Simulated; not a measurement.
# Magnons of GdB₂

GdB₂ in the hexagonal space group P6/mmm, with a = 3.315 Å and c = 3.936 Å. Magnons computed with PBEsol with a Hubbard term (U − J = 3.6 eV on Gd, a chosen value on which the result depends), from exchange couplings between the atomic moments.

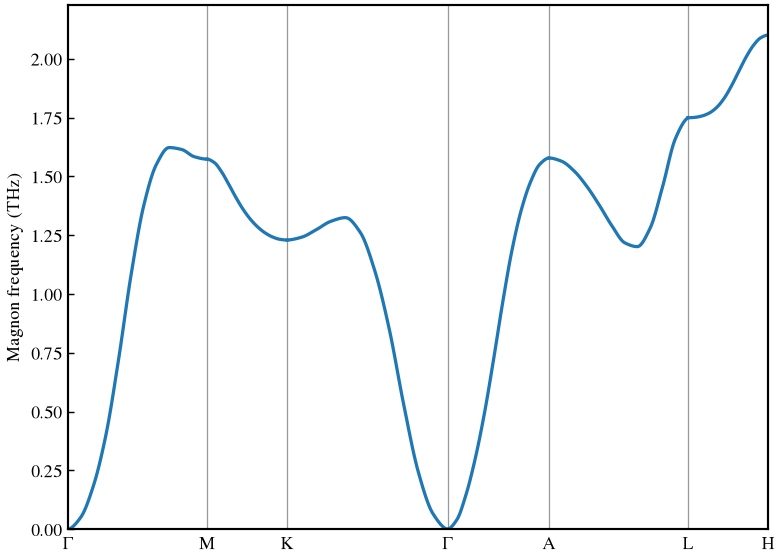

The order computed is ferromagnetic, with moments of 7.04 μB on Gd. Of the magnetic orders that were compared for this material it has the lowest energy; the real crystal may still order differently. The one branch reaches up to 2.10 THz, at H. From Γ towards M the energy starts as the square of the wavevector, as it should in a ferromagnet. The calculation is adiabatic: no gap from magnetic anisotropy, and no damping, which in a metal can wash out the upper branches.

Cost of the run (SCF, exchange couplings and bands, from a saved state, PBEsol+U, spin-polarised, GdB2, 3 atoms, k-mesh 12×12×8, cutoff 420 eV): 13 min of wall time on 2 threads of Arm Neoverse V1, shared host. The earlier runs whose files it reads are not counted.
